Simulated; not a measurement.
# Electron bands of Bi₂Te₂Se

Bi₂Te₂Se in the trigonal space group R3̄m, a = 4.293 Å and c = 29.995 Å. The bands below were computed with r²SCAN (a plane-wave cutoff of 500 eV and 6 × 6 × 6 k-points). Dots are the computed points. Zero is the top of the valence band.

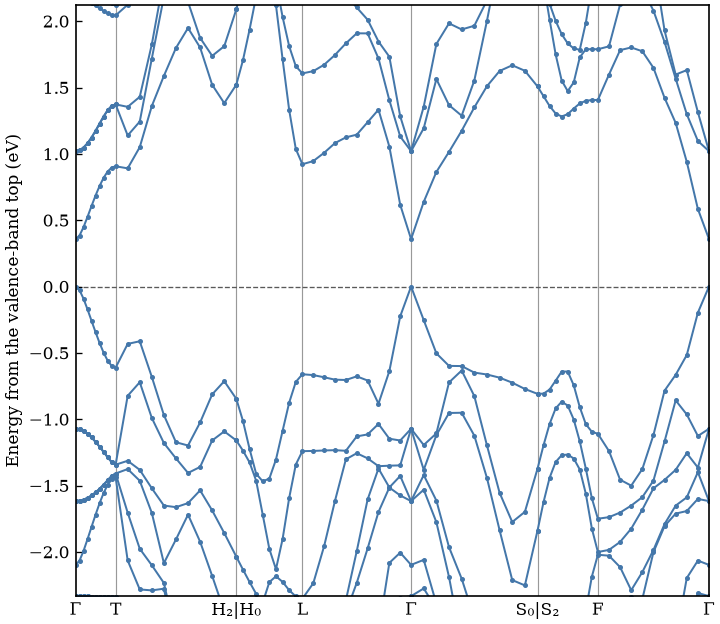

Both band edges lie at Γ on this path. The gap is 0.36 eV and direct on this path, to within 0.01 eV. The run leaves out spin–orbit coupling, which for Bi and Te splits and shifts bands noticeably.

| point | highest filled (eV) | lowest empty (eV) | difference (eV) |
| --- | --- | --- | --- |
| Γ | 0.00 | 0.36 | 0.36 |
| T | −0.61 | 0.91 | 1.52 |
| H₂ | −0.85 | 1.52 | 2.37 |
| H₀ | −0.85 | 1.52 | 2.37 |
| L | −0.66 | 0.92 | 1.58 |
| S₀ | −0.81 | 1.51 | 2.32 |
| S₂ | −0.81 | 1.51 | 2.32 |
| F | −1.11 | 1.41 | 2.52 |

The run (SCF and bands, r2SCAN, Bi2Te2Se, 5 atoms, k-mesh 6×6×6, cutoff 500 eV) took 22 s on 1 × NVIDIA H100 80GB HBM3 (shared by up to 6 runs) with 3 threads of AMD EPYC 7R13 (Zen 3), shared host.
